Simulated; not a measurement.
Single-point calculation of Ti6O (part 1 of 2)

System: Ti6O (P-31c, 14 atoms in the cell).
Method: DFT r2SCAN, scalar-relativistic, plane waves, PAW, spin-polarised.

The structure derives from an entry of the Crystallography Open Database. Figures and captions count atoms from 1; the log counts them from 0 in places.

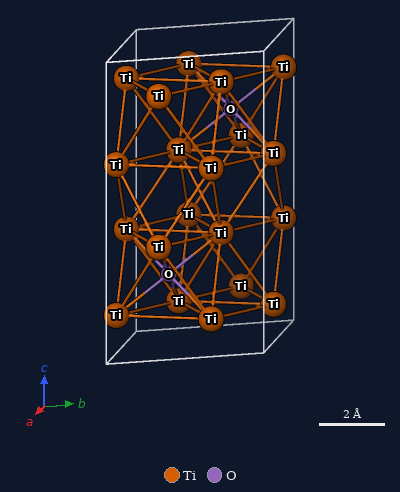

The structure as given in the input (ball-and-stick view of the cell of the calculation, seen slightly off an axis). An atom can appear more than once, as a periodic image. Near neighbours in the periodic cell (some may lie outside the picture): Ti has 1 O at 2.08 Å and 12 Ti at 2.92 to 2.97 Å; O has 6 Ti at 2.08 Å.

**Summary**

| quantity | value |
| --- | --- |
| outcome | converged |
| space group (tolerance 0.01 Å) | P-31c (163) |
| electrons treated | 156 |
| free energy | −31196.7803 eV |
| Fermi energy | 13.597 eV |
| gap on the k-point mesh | none (metallic) |
| net moment of the cell | 0.00 μB |
| integrated absolute moment | 0.00 μB |
| pressure | −2.54 GPa |
| largest force (length of the vector) | 0.668 eV/Å |
| hardware | 4 threads of Intel Xeon (Sapphire Rapids), 192 GiB of memory available, shared host |
| wall time | 48 s (CPU time 2.9 min) |
| peak memory | 1.7 GiB |

**Remarks**

The electronic state found may not be the lowest one. Warnings of the run: some starting moments were not kept; the state was not tested for a lower one.

**The input**
```yaml
crystal:
  lattice:
    - [5.14, 0.0, 0.0]
    - [-2.57, 4.4513705755, 0.0]
    - [0.0, 0.0, 9.48]
  atoms:
    - { symbol: Ti, position: [0.6667333333, 0.9999666667, 0.125], spin: 1.0 }
    - { symbol: Ti, position: [3.33333e-05, 0.6667666667, 0.125], spin: 1.0 }
    - { symbol: Ti, position: [0.3332333333, 0.3332666667, 0.125], spin: 1.0 }
    - { symbol: Ti, position: [0.9999666667, 0.6667333333, 0.625], spin: 1.0 }
    - { symbol: Ti, position: [0.6667666667, 3.33333e-05, 0.625], spin: 1.0 }
    - { symbol: Ti, position: [0.3332666667, 0.3332333333, 0.625], spin: 1.0 }
    - { symbol: Ti, position: [0.3332666667, 3.33333e-05, 0.875], spin: 1.0 }
    - { symbol: Ti, position: [0.9999666667, 0.3332333333, 0.875], spin: 1.0 }
    - { symbol: Ti, position: [0.6667666667, 0.6667333333, 0.875], spin: 1.0 }
    - { symbol: Ti, position: [3.33333e-05, 0.3332666667, 0.375], spin: 1.0 }
    - { symbol: Ti, position: [0.3332333333, 0.9999666667, 0.375], spin: 1.0 }
    - { symbol: Ti, position: [0.6667333333, 0.6667666667, 0.375], spin: 1.0 }
    - { symbol: O, position: [0.3333333333, 0.6666666667, 0.75] }
    - { symbol: O, position: [0.6666666667, 0.3333333333, 0.25] }
basis:
  ecutwfc: 500
kpoints:
  mp_grid: { grid: [6, 6, 2] }
hamiltonian:
  xc: r2scan
scf:
  occupations: { method: gaussian, width: 0.1 }
  lower_state_search: "off"
output:
  forces: true
  stress: true
  eigenvalues: true
  populations: true
magnetization:
  spin_polarized: true
```

Run as:
```bash
dft run input.yaml --threads 4 --pin off --max-ram 10240MiB --backend cpu --events-out ev --progress --plain --runs-dir out
```

**Log**
```
Engine: dft, x86_64-unknown-linux-gnu
Pseudopotentials: kind: paw
Pseudopotential: Ti, paw, valence charge 12, recommended cutoff 500 eV (meta_gga), Ti.paw
Pseudopotential: O, paw, valence charge 6, recommended cutoff 500 eV (meta_gga), O.paw
Functional definition: r2SCAN
  parameter k0 = 0.174
  parameter k1 = 0.065
  parameter a1 = 4.9479
  exchange = r2scan_x(k0 = k0, k1 = k1, a1 = a1)
  correlation = r2scan_c
Crystal: 14 atoms, lattice volume = 216.903 Å³
Basis set: ecut = 500 eV, 5543 PW (Γ), exchange–correlation on 160×160×288 points (64 copies of the dense FFT grid, shifted against one another)
Bands: 101, of which v1, the nominal top of the filled ones, is band 78 counted from 1 (77 counted from 0)
Symmetry: 12 space group operations
Space group: P-31c (ITA 163), of the structure as read, at distance tolerance 6.0e-5 Å
Magnetic group: BNS 163.79 (UNI 1309), of the structure as read, at distance tolerance 6.0e-5 Å
k-points: 14 of 72
Non-local potential: Ti, projectors of the file, l = 0: 3, l = 1: 2, l = 2: 3, l = 3: 1
Non-local potential: O, projectors of the file, l = 0: 2, l = 1: 2, l = 2: 1
PAW form: soft (Blöchl's): semilocal exchange-correlation on the pseudo side does not see the compensation charge
PAW frozen core: Ti, regenerated for the run's functional (the file was generated under x = pbe(κ = 0.804, μ = 0.2195149727645171), c = pbe(β = 0.06672455060314922))
PAW frozen core: O, regenerated for the run's functional (the file was generated under x = pbe(κ = 0.804, μ = 0.2195149727645171), c = pbe(β = 0.06672455060314922))
PAW one-centre angular grid: Ti, 590 points (default); XC on 160 Gauss nodes
PAW one-centre angular grid: O, 302 points (default); XC on 160 Gauss nodes
Initial density: superposition of atomic densities (chi_scale 0.1, normalization cell, long waves kept (reshape's long-wave potential 0.05 eV rms))
Starting moments: Σ|m| = 12 μB on 12 of 14 sites
Initial wavefunctions: pseudopotential atomic-orbital guess
Functional: x = r2scan, c = r2scan; τ floored in thin density (d = 2e-4 eV/Å³)
SCF iter   1: F=-31175.042456 eV  HF=-31199.728499 eV  |F-HF|=2.47e1  |Δ(HF+E_count)|=         —  Δρ=7.28e-2 (↑7.28e-2 ↓5.64e-2)  dr2=3.10e1  dr2_τ=2.57e-1  dr2_m=4.11e0  M=4.510 μB ∫|m|=4.813 μB  β_m=0.30  ethr=3.10e-3  ⟨swp⟩=6.2  Hψ=11653  notcnv=0
preconditioner: auto → Kerker (q_TF=auto, 2.582 Å⁻¹)  [metal: Δε(μ)=0.017 eV  Ē_g=4.985 eV  σ=0.100 eV  W_gap=0.09  n_scr=66 (ndim 8)  ℏωp=19.5 eV  f_vac=0.000  D(μ)=17.42/eV (n_scr^D=208)]
spin=Collinear: Kerker preconditioning applied to the charge; magnetization (m = ρ↑ − ρ↓) channel mixes plain (no charge-response kernel on spin).
SCF iter   2: F=-31190.659436 eV  HF=-31197.052145 eV  |F-HF|=6.39e0  |Δ(HF+E_count)|=    2.68e0  Δρ=4.84e-2 (↑4.84e-2 ↓3.45e-2)  dr2=9.88e0  dr2_τ=1.01e-1  dr2_m=2.57e0  M=3.549 μB ∫|m|=3.794 μB  β_m=0.30  ethr=3.10e-3  ⟨swp⟩=2.2  Hψ=4569  notcnv=0  defer=313  κ⁻¹=1.0e0(r=1)
SCF iter   3: F=-31195.338164 eV  HF=-31196.217027 eV  |F-HF|=8.79e-1  |Δ(HF+E_count)|=   8.35e-1  Δρ=3.28e-2 (↑3.28e-2 ↓2.81e-2)  dr2=2.70e0  dr2_τ=5.47e-2  dr2_m=1.57e0  M=2.871 μB ∫|m|=3.064 μB  β_m=0.30  ethr=3.10e-3  ⟨swp⟩=2.0  Hψ=4558  notcnv=0  defer=309  κ⁻¹=2.3e-2(r=2)
SCF iter   4: F=-31196.452900 eV  HF=-31196.147065 eV  |F-HF|=3.06e-1  |Δ(HF+E_count)|=   7.00e-2  Δρ=2.64e-2 (↑2.03e-2 ↓2.64e-2)  dr2=3.29e-1  dr2_τ=2.76e-2  dr2_m=9.90e-1  M=2.266 μB ∫|m|=2.429 μB  β_m=0.30  ethr=1.73e-3  ⟨swp⟩=2.0  Hψ=4501  notcnv=0  defer=315  κ⁻¹=1.8e-3(r=3)
SCF iter   5: F=-31196.590391 eV  HF=-31196.357250 eV  |F-HF|=2.33e-1  |Δ(HF+E_count)|=   2.10e-1  Δρ=1.87e-2 (↑1.82e-2 ↓1.87e-2)  dr2=8.71e-2  dr2_τ=1.43e-2  dr2_m=6.67e-1  M=1.695 μB ∫|m|=1.852 μB  β_m=0.30  ethr=2.11e-4  ⟨swp⟩=2.5  Hψ=5041  notcnv=0  defer=324  κ⁻¹=1.4e-4(r=4)
SCF iter   6: F=-31196.694405 eV  HF=-31196.500450 eV  |F-HF|=1.94e-1  |Δ(HF+E_count)|=   1.43e-1  Δρ=1.48e-2 (↑1.46e-2 ↓1.48e-2)  dr2=6.84e-3  dr2_τ=7.24e-3  dr2_m=4.26e-1  M=1.312 μB ∫|m|=1.456 μB  β_m=0.30  ethr=5.59e-5  ⟨swp⟩=2.0  Hψ=3645  notcnv=0  defer=321  κ⁻¹=3.8e-5(r=5)
SCF iter   7: F=-31196.726470 eV  HF=-31196.605681 eV  |F-HF|=1.21e-1  |Δ(HF+E_count)|=   1.05e-1  Δρ=1.20e-2 (↑1.20e-2 ↓1.12e-2)  dr2=2.52e-3  dr2_τ=4.12e-3  dr2_m=2.67e-1  M=1.041 μB ∫|m|=1.173 μB  β_m=0.30  ethr=4.39e-6  ⟨swp⟩=2.6  Hψ=4743  notcnv=0  defer=321  κ⁻¹=8.5e-6(r=6)
SCF iter   8: F=-31196.745527 eV  HF=-31196.668989 eV  |F-HF|=7.65e-2  |Δ(HF+E_count)|=   6.33e-2  Δρ=9.10e-3 (↑9.06e-3 ↓9.10e-3)  dr2=1.27e-4  dr2_τ=2.37e-3  dr2_m=1.64e-1  M=0.846 μB ∫|m|=0.966 μB  β_m=0.45  ethr=1.62e-6  ⟨swp⟩=2.0  Hψ=4144  notcnv=0  defer=321
Mixer restart at iter 8: flushing history
spin-set hold released at iteration 8 (site moments contracting): the magnetisation degrees of freedom join the quasi-Newton model from the next iteration; the mixer history was flushed
SCF iter   9: F=-31196.759479 eV  HF=-31196.719969 eV  |F-HF|=3.95e-2  |Δ(HF+E_count)|=   5.10e-2  Δρ=5.99e-3 (↑5.99e-3 ↓5.95e-3)  dr2=1.37e-4  dr2_τ=1.08e-3  dr2_m=7.08e-2  M=0.649 μB ∫|m|=0.756 μB  β_m=1.20  ethr=8.13e-8  ⟨swp⟩=3.1  Hψ=5798  notcnv=0  defer=321  κ⁻¹=1.0e0(r=1)
SCF iter  10: F=-31196.777863 eV  HF=-31196.765727 eV  |F-HF|=1.21e-2  |Δ(HF+E_count)|=   4.58e-2  Δρ=4.82e-4 (↑4.82e-4 ↓4.07e-4)  dr2=1.26e-4  dr2_τ=2.75e-5  dr2_m=3.63e-4  M=0.185 μB ∫|m|=0.246 μB  β_m=1.20  ethr=8.13e-8  ⟨swp⟩=3.0  Hψ=5788  notcnv=0  defer=317  κ⁻¹=1.6e-3(r=2)
SCF iter  11: F=-31196.779410 eV  HF=-31196.774326 eV  |F-HF|=5.08e-3  |Δ(HF+E_count)|=   8.60e-3  Δρ=1.85e-4 (↑1.85e-4 ↓1.64e-4)  dr2=6.36e-5  dr2_τ=2.32e-6  dr2_m=4.62e-5  M=0.098 μB ∫|m|=0.130 μB  β_m=1.04  ethr=8.08e-8  ⟨swp⟩=3.0  Hψ=5405  notcnv=0  defer=317  κ⁻¹=3.5e-4(r=3)
SCF iter  12: F=-31196.780165 eV  HF=-31196.779038 eV  |F-HF|=1.13e-3  |Δ(HF+E_count)|=   4.71e-3  Δρ=7.15e-5 (↑6.06e-5 ↓7.15e-5)  dr2=2.54e-5  dr2_τ=2.72e-7  dr2_m=4.08e-6  M=0.038 μB ∫|m|=0.050 μB  β_m=0.34  ethr=4.08e-8  ⟨swp⟩=3.0  Hψ=5375  notcnv=0  defer=317  κ⁻¹=6.4e-5(r=4)
SCF iter  13: F=-31196.780273 eV  HF=-31196.780246 eV  |F-HF|=2.68e-5  |Δ(HF+E_count)|=   1.21e-3  Δρ=4.04e-5 (↑4.04e-5 ↓3.22e-5)  dr2=5.32e-6  dr2_τ=5.62e-8  dr2_m=1.83e-6  M=-0.007 μB ∫|m|=0.014 μB  β_m=0.78  ethr=1.63e-8  ⟨swp⟩=3.0  Hψ=5359  notcnv=0  defer=317  κ⁻¹=5.4e-6(r=5)
SCF iter  14: F=-31196.780277 eV  HF=-31196.780247 eV  |F-HF|=3.03e-5  |Δ(HF+E_count)|=   6.99e-7  Δρ=2.16e-5 (↑2.16e-5 ↓1.95e-5)  dr2=9.16e-7  dr2_τ=2.41e-8  dr2_m=7.23e-7  M=-0.008 μB ∫|m|=0.013 μB  β_m=1.20  ethr=3.41e-9  ⟨swp⟩=2.0  Hψ=4734  notcnv=0  defer=317  κ⁻¹=2.4e-6(r=6)
SCF iter  15: F=-31196.780281 eV  HF=-31196.780257 eV  |F-HF|=2.37e-5  |Δ(HF+E_count)|=   1.00e-5  Δρ=1.28e-5 (↑9.69e-6 ↓1.28e-5)  dr2=1.45e-7  dr2_τ=1.24e-8  dr2_m=2.16e-7  M=-0.006 μB ∫|m|=0.009 μB  β_m=1.20  ethr=5.87e-10  ⟨swp⟩=2.4  Hψ=4777  notcnv=0  defer=317  κ⁻¹=1.2e-6(r=7)
SCF iter  16: F=-31196.780283 eV  HF=-31196.780276 eV  |F-HF|=7.39e-6  |Δ(HF+E_count)|=   1.86e-5  Δρ=5.20e-6 (↑4.24e-6 ↓5.20e-6)  dr2=3.22e-8  dr2_τ=2.05e-9  dr2_m=3.25e-8  M=-0.003 μB ∫|m|=0.004 μB  β_m=1.20  ethr=6.41e-11  ⟨swp⟩=13.8  Hψ=13148  notcnv=0  κ⁻¹=1.5e-7(r=8)
SCF iter  17: F=-31196.780284 eV  HF=-31196.780282 eV  |F-HF|=1.46e-6  |Δ(HF+E_count)|=   6.52e-6  Δρ=2.14e-6 (↑1.84e-6 ↓2.14e-6)  dr2=1.18e-8  dr2_τ=3.49e-10  dr2_m=3.88e-9  M=-0.001 μB ∫|m|=0.002 μB  β_m=1.20  ethr=2.07e-11  ⟨swp⟩=4.8  Hψ=8930  notcnv=0  κ⁻¹=6.8e-8(r=8)
iter 18 did not close the SCF: its close was put off for a magnetic moment that had not settled (scf_convergence_deferred on its scf_iter line)
SCF iter  18: F=-31196.780284 eV  HF=-31196.780284 eV  |F-HF|=1.13e-7  |Δ(HF+E_count)|=   1.47e-6  Δρ=7.38e-7 (↑7.06e-7 ↓7.38e-7)  dr2=1.61e-9  dr2_τ=5.95e-11  dr2_m=6.26e-10  M=0.000 μB ∫|m|=0.001 μB  β_m=1.20  ethr=7.55e-12  ⟨swp⟩=5.1  Hψ=9648  notcnv=0  κ⁻¹=4.2e-6(r=8)
SCF iter  19: F=-31196.780284 eV  HF=-31196.780284 eV  |F-HF|=1.92e-7  |Δ(HF+E_count)|=   8.44e-8  Δρ=7.03e-7 (↑6.71e-7 ↓7.03e-7)  dr2=5.14e-10  dr2_τ=4.97e-11  dr2_m=7.94e-10  M=0.001 μB ∫|m|=0.001 μB  β_m=1.20  ethr=1.03e-12  ⟨swp⟩=1.0  Hψ=7717  notcnv=0  κ⁻¹=2.3e-6(r=8)
SCF iter  20: F=-31196.780284 eV  HF=-31196.780284 eV  |F-HF|=2.06e-8  |Δ(HF+E_count)|=   1.88e-7  Δρ=2.32e-7 (↑2.10e-7 ↓2.32e-7)  dr2=8.20e-11  dr2_τ=4.97e-12  dr2_m=7.81e-11  M=0.000 μB ∫|m|=0.000 μB  ethr=1.00e-12  ⟨swp⟩=3.0  Hψ=5928  notcnv=0
WARN: the starting moments were not kept: the SCF closed with an absolute magnetisation of 1.7e-4 μB, where they sum to 12 μB in size (12 sites). That is at most 0.1 of that sum. Measured as dr2_m measures the in/out step, that magnetisation stands 1.4e-9 eV from none, at or under the dr2_threshold of 1.0e-7 eV: it is no larger than a step whose dr2_m would equal this threshold. The system may hold no moment; this SCF shows only that its start led to no more than that. To try another start: raise the starting moments (crystal.atoms[].spin, magnetization.per_species, magnetization.initial_magnetization, or on a non-collinear deck that types none of these the spinor_matrix: blocks that start its atoms; where the total moment is fixed, keep their sum and leave initial_magnetization as it is; typed ones take the place of any that the run laid by itself, positive ones on a crystal's lanthanoids without a Hubbard term where scf.initial_density.shell_occupations: [] is typed) or, if the notice of its spin-set hold's release reads "site moments contracting" or "site moments show no strong build", lengthen the hold (scf.mixing.spin_hold: { on: { confirm: 4 } }). Each may lead to a state that holds a moment. A second SCF, from the converged charge density, with the starting moments and any scf.initial_density.shell_occupations laid on it anew, would have followed, and was not run: the deck does not ask for one (magnetization.retry_lost_moments is false, the default). To let it run, set magnetization.retry_lost_moments: true and run the deck again, where that key's refused combinations let it; where memory then withholds it, that run's warning says so.
SCF 1 converged in 20 iterations: F = -31196.780284 eV  dr2 = 8.20e-11
  greatest PAW one-centre occupation: 1.001 electrons in one spin orbital (limit 2), on the Ti atom at site 6 (counted from 0), in its partial waves of l = 1
```

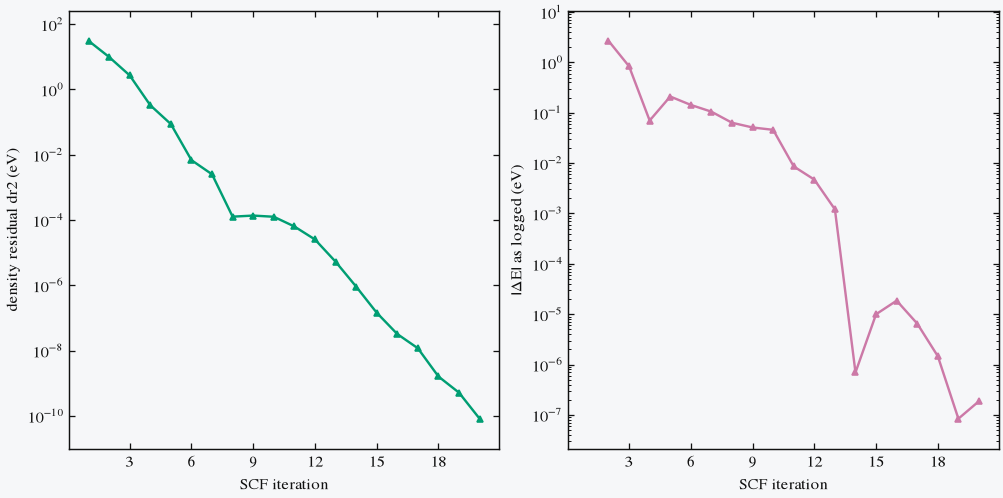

Convergence of the self-consistent field: density residual dr2 and size of the energy change against the SCF iteration. The residual falls almost steadily, with no more than small rises.

```
this state was not tested for a lower state beside it, because the mixer in use, unlike msr1, does not test its closes by its own steps (another_mixer; see scf.mixing.algorithm and scf.lower_state_search)
SCF converged after 20 iterations
Magnetization: 0.0001 μB (78.0001 up, 77.9999 down)
Absolute magnetization: 0.0002 μB (∫|ρ↑−ρ↓|, with the PAW one-centre terms)
Spin contamination: 0.0000 ħ² per cell (⟨S²⟩ above its minimum at these occupations)
Per-site moments (μB) at R_I (Å): [(9.677607541400264e-6, 0.8594376393033564), (9.677607541299667e-6, 0.8594376393033564), (9.677607541365504e-6, 0.8594376393033564), (9.677607541278081e-6, 0.8594376393033564), (9.677607541396361e-6, 0.8594376393033564), (9.677607541377003e-6, 0.8594376393033561), (9.677607541375444e-6, 0.8594376393033564), (9.677607541301461e-6, 0.8594376393033564), (9.677607541338575e-6, 0.8594376393033564), (9.677607541290904e-6, 0.8594376393033564), (9.677607541384027e-6, 0.8594376393033564), (9.677607541353942e-6, 0.8594376393033564), (-5.0975702333435346e-6, 0.8594376393033561), (-5.0975702332979845e-6, 0.8594376393033564)]
Free energy (F): -31196.780284 eV
Harris-Foulkes:  -31196.780284 eV  (|F-HF|=2.06e-8)
```
